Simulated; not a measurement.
# Zone-centre vibrations of KZnF₃

KZnF₃, cubic, space group Pm3̄m (No. 221); a = 3.973 Å. Zone-centre modes computed with LDA by linear response (a plane-wave cutoff of 420 eV and 6 × 6 × 6 k-points), at the computed lattice constants. Each line is drawn with a width of 6 cm⁻¹, chosen for the plot; the lines are those of transverse modes, and the longitudinal ones of polar modes lie higher.

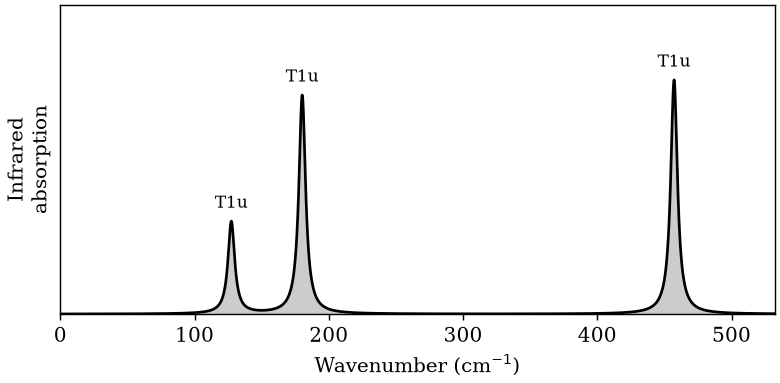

Of the 15 modes at the zone centre three are acoustic. The other 12 lie at four frequencies. The strongest infrared line is the T1u one at 457.2 cm⁻¹. The vibrations raise the dielectric constant from 2.46 (electrons alone) to 9.35.

| frequency (cm⁻¹) | modes | symmetry | infrared (strongest = 100) |
| --- | --- | --- | --- |
| 127.4 | 3 | T1u | 39 |
| 144.4 | 3 | T2u | 0 |
| 180.2 | 3 | T1u | 93 |
| 457.2 | 3 | T1u | 100 |

The run (DFPT phonons, LDA, KZnF3, 5 atoms, k-mesh 6×6×6, cutoff 420 eV) took 55 s on 4 threads of Intel Xeon at 2.50GHz (Skylake/Cascade Lake), shared host.
